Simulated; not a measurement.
## C$_{3}$H$_{5}$O (charge +1): single-point calculation

The run: single-point calculation of C$_{3}$H$_{5}$O, charge +1, SMILES [CH+]1CCO1. Method and program: RKS wB97M-V/def2-TZVPP.

The geometry is a minimum found at another level. The geometry comes from this level: PBE0-D4/def2-TZVP.

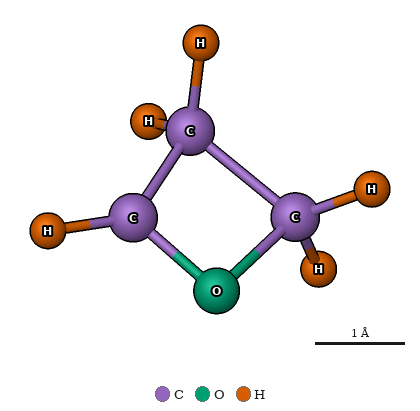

Fig. 1: The structure (ball-and-stick view, seen at a tilt). Bond lengths as drawn: C–C 1.46 to 1.54 Å, C–H 1.09 Å and C–O 1.26 to 1.51 Å.

## Results in brief

- outcome: converged
- total energy: −5230.1105 eV
- SCF solution under orbital rotations: stable
- hardware: 2 threads of Arm Neoverse V1, 23 GiB of memory available, shared host
- wall time: 7.5 s (CPU time 14 s)
- peak memory: 0.46 GiB

## Input file
```yaml
crystal:
  periodic: [false, false, false]
  atoms:
    - {symbol: C, position_ang: [-0.621137, 0.365079, -0.858004]}
    - {symbol: C, position_ang: [0.645324, 0.418255, -0.125038]}
    - {symbol: C, position_ang: [-0.050042, -0.625370, 0.765653]}
    - {symbol: O, position_ang: [-1.232951, -0.486846, -0.159407]}
    - {symbol: H, position_ang: [-1.078714, 0.825740, -1.734452]}
    - {symbol: H, position_ang: [0.871733, 1.390912, 0.322761]}
    - {symbol: H, position_ang: [1.517007, 0.088375, -0.698861]}
    - {symbol: H, position_ang: [0.304123, -1.652564, 0.722636]}
    - {symbol: H, position_ang: [-0.355353, -0.323572, 1.764713]}
basis:
  gaussian: {orbitals: def2-TZVPP}
total_charge: 1
hamiltonian: {xc: {name: wB97M-V}}
```

Launched with:
```bash
dft run in.yaml --threads 2 --pin off --events-out ev --progress --plain --max-ram 4352MiB
```

## Log
```
Functional definition: wB97M-V
  name "wB97M-V"
  cite "Mardirossian & Head-Gordon, J. Chem. Phys. 144, 214110 (2016) doi:10.1063/1.4952647"
  cite "Becke, J. Chem. Phys. 107, 8554 (1997) doi:10.1063/1.475007"
  cite "Vydrov & Van Voorhis, J. Chem. Phys. 133, 244103 (2010) doi:10.1063/1.3521275"
  # Of w^i u^j: cxij and so on, Table III.
  parameter omega = 0.3/bohr
  parameter cx = 0.15
  parameter cx01 = 1.007
  parameter cx10 = 0.259
  parameter css00 = 0.443
  parameter css04 = -1.437
  parameter css10 = -4.535
  parameter css20 = -3.390
  parameter css43 = 4.278
  parameter cos00 = 1.000
  parameter cos10 = 1.358
  parameter cos20 = 2.924
  parameter cos21 = -8.812
  parameter cos60 = -1.390
  parameter cos61 = 9.142
  parameter b = 6.0
  parameter c = 0.01
  gx(w, u) = 1 - cx + cx01*u + cx10*w
  gss(w, u) = css00 + css04*u^4 + css10*w + css20*w^2 + css43*w^4*u^3
  gos(w, u) = cos00 + cos10*w + (cos20 + cos21*u)*w^2 + (cos60 + cos61*u)*w^6
  exchange = spin_sum(e_x_unif_sr(omega)*gx(b97_w, b97_u_x)) + cx*exact_x_sr(omega) + exact_x_lr(omega)
  correlation = spin_sum(e_c_pw_mod_same_spin*gss(b97_w, b97_u_same))
      + integral(e_c_pw_mod_opposite_spin*gos(b97_w_opposite, b97_u_opposite)) + vv10(b, c)
986 factors; their error is unknown
249 factors; integrals over basis functions are off by at most 9.3e-6 eV
mean field evaluation 1: about -5223.2753 eV, gradient 6.0e1 eV
mean field evaluation 2: about -5223.8225 eV, gradient 6.1e1 eV
mean field evaluation 4: about -5230.1121 eV, gradient 2.5e0 eV
mean field evaluation 8: about -5230.1352 eV, gradient 5.1e-2 eV
mean field evaluation 16: about -5230.1104 eV, gradient 4.4e-5 eV
mean field -5230.11044050 eV, -192.2030135922 hartree, gradient 4.4e-5 eV, S^2 0.000000; 0 other end points of the search recorded, 0 dependent functions left out
reference -5230.11047997 eV, -192.2030150427 hartree; 15, 15 occupied and 179, 179 virtual orbitals, 986 factors
Total energy: -5230.11047997 eV, -192.2030150427 hartree
```
